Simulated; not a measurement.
# ZnS (F-43m): optical mode 2 T2, singlet against strain, fitted and tested on a withheld row

The database entry behind the starting cell differs from later determinations by our own check (about 0.1 % short), so it need not match the best structure at ambient conditions.

System: ZnS (F-43m), 1 S and 1 Zn in the cell. From the study “ZnS (F-43m) under biaxial strain in the (111) plane”.

Method: DFT LDA, scalar-relativistic, plane waves, PAW; PAW set soft_1. Settings shared by all rows: cutoff 420 eV. These are harmonic frequencies at zero temperature: anharmonic shifts, linewidths and thermal expansion are left out. The PAW files were made for PBE; the program adapts parts of them to the functional of the run, but their partial waves stay those of PBE, an approximation that was not tested in this session. Only the zone centre was solved, so an instability at another wavevector cannot show here.

Without the LO-TO term; optical modes are counted from below at rest and tracked from member to member by their patterns, and modes that stay within 0.3 cm⁻¹ of each other stand once; labels, where given, are those at rest; the edges not held and the atoms are relaxed in each cell.

The table, with one value held back:

```tsv
strain (%)	optical mode 2 T2, singlet (cm⁻¹)
-4	317.89
-3	309.80
-2	?
-1	296.22
0	290.72
1	286.21
2	282.61
3	279.91
4	278.04
```

**Question.** Fit the rows given and predict the optical mode 2 T2, singlet at strain = -2 %.

**Law.** A mode that keeps its pattern shifts smoothly with strain, linearly at first; a cubic holds the slope and its change. In symbols, ω = c0 + c1 x + c2 x² + c3 x³, x in %, with optical mode 2 T2, singlet in cm⁻¹.

**Fit.** Least squares on 8 rows gives c0 = 290.761, c1 = -4.9871, c2 = 0.45142 and c3 = 4.0706e-4.

```tsv
strain (%)	computed	fit	computed − fit
-4	317.89	317.906	-0.016
-3	309.80	309.774	0.026
-1	296.22	296.199	0.021
0	290.72	290.761	-0.041
1	286.21	286.226	-0.016
2	282.61	282.596	0.014
3	279.91	279.873	0.037
4	278.04	278.061	-0.021
```

At zero strain the mode shifts by -4.99 cm⁻¹, or -1.72 %, for each percent of strain.

**Prediction.** At strain = -2 % the law predicts 302.538 cm⁻¹. The computed value is 302.56 cm⁻¹, 0.022 above the prediction (under 0.1 % of it). The row lies between fitted rows, so this is an interpolation. The miss is about equal to the rms residual of the fit, 0.026.

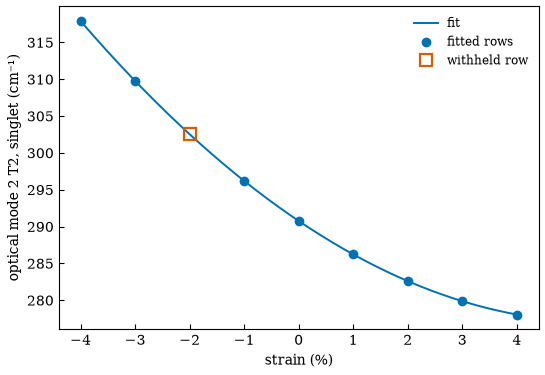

The rows, the fitted law and the withheld row.

Wall times in the study that this comes from, which may hold more runs than are used here (LDA, ZnS, 2 atoms, cutoff 420 eV), all on 4 threads of Arm Neoverse V2, shared host:

| run | k-mesh | runs | wall time |
| --- | --- | --- | --- |
| cell relaxation | 10×10×10 | 1 | 3.9 s |
| cell relaxation | 12×12×12 | 9 | 3.2 to 15 s each |
| DFPT phonons | 12×12×12 | 9 | 26 to 38 s each |

[Logs are printed without paths, hosts, clocks, repeated set-up lines and the standing remarks that a program may print on its own settings, such as how far it seeks lower states.]

[Hosts, paths, dates, database ids (printed as entryN), source tags and the programs' standing remarks are cut or masked in the printed files.]
